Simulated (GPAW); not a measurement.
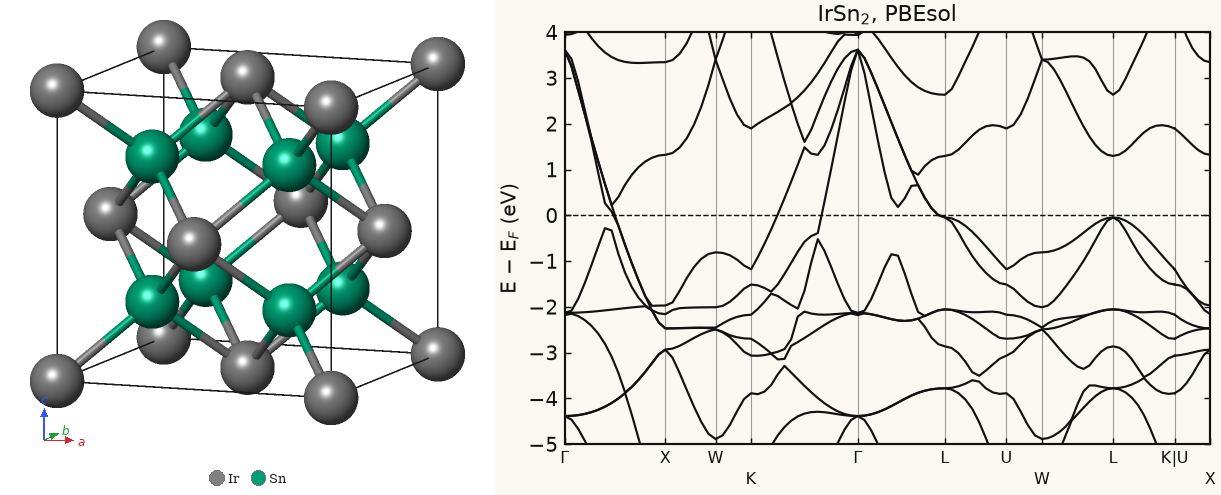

Band structure, beside the structure. Energies are counted from the Fermi level.

Calculation on fluorite-type IrSn₂, space group Fm-3m, 3 atoms in the primitive cell; cubic a = 6.338 Å.

GPAW; PBEsol, PAW data sets generated in the run's folder for this functional, no spin polarisation, no spin-orbit coupling, 7×7×7 k mesh, 600 eV cutoff, Fermi-Dirac smearing of 0.05 eV.

Question: Metal, semiconductor or insulator?

Answer: A metal: bands cross the Fermi level along this path.

Question: Which levels at X lie nearest to the Fermi level?

Answer: At X the nearest levels lie 1.97 eV below and 1.32 eV above the Fermi level.

Spin-orbit coupling is left out, which matters for Ir and Sn. The k mesh is thin for a metal, so its Fermi level is uncertain. Bands are joined in order of energy, so crossings between the computed points show as kinks or gaps.

Timing: the PBEsol band structure behind this (3 atoms in its input) took 2.6 min of wall time on one thread of Arm Neoverse V2. The host was shared with other jobs.
